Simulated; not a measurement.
# Neighbours in HBr, shell by shell

HBr, orthorhombic, space group Cmc2₁ (No. 36); a = 5.964 Å, b = 4.981 Å and c = 5.040 Å. The picture shows the structure after relaxing cell and atoms with LDA.

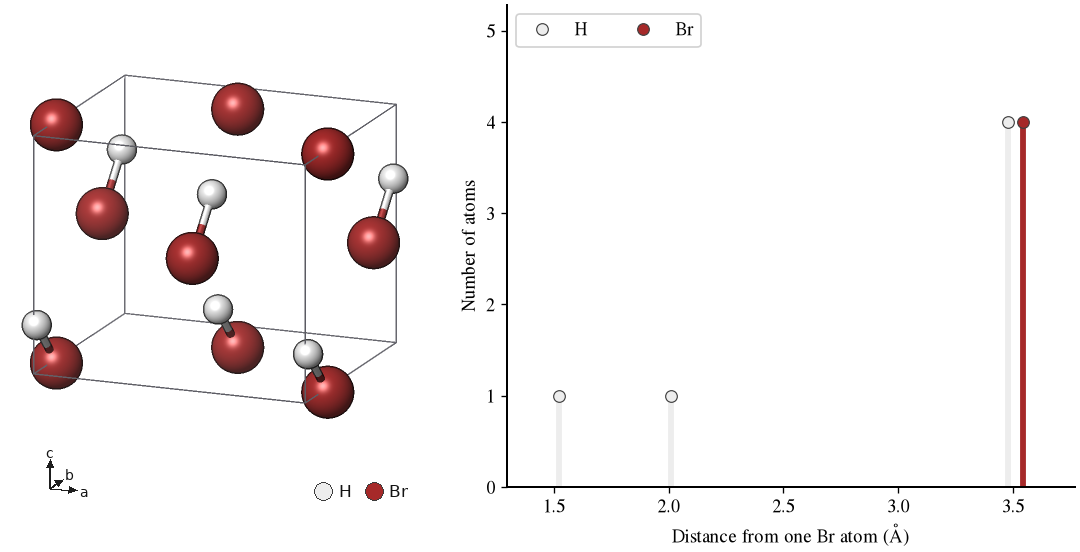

Counting outward from one Br, the atoms come in shells: 1 H at 1.52 Å, 1 H at 2.01 Å, 4 H at 3.48 Å and 4 Br at 3.54 Å. A pair distribution function has its peaks at these distances, each broadened by the atoms' motion. The nearest other Br atoms lie 3.54 Å away, 2.33 times as far as the first shell.

| distance (Å) | element | atoms |
| --- | --- | --- |
| 1.524 | H | 1 |
| 2.012 | H | 1 |
| 3.479 | H | 4 |
| 3.543 | Br | 4 |

Measured cost: 5.6 s on 4 threads of Arm Neoverse V2, shared host (cell relaxation, LDA, HBr, 4 atoms, k-mesh 6×6×6, cutoff 420 eV).
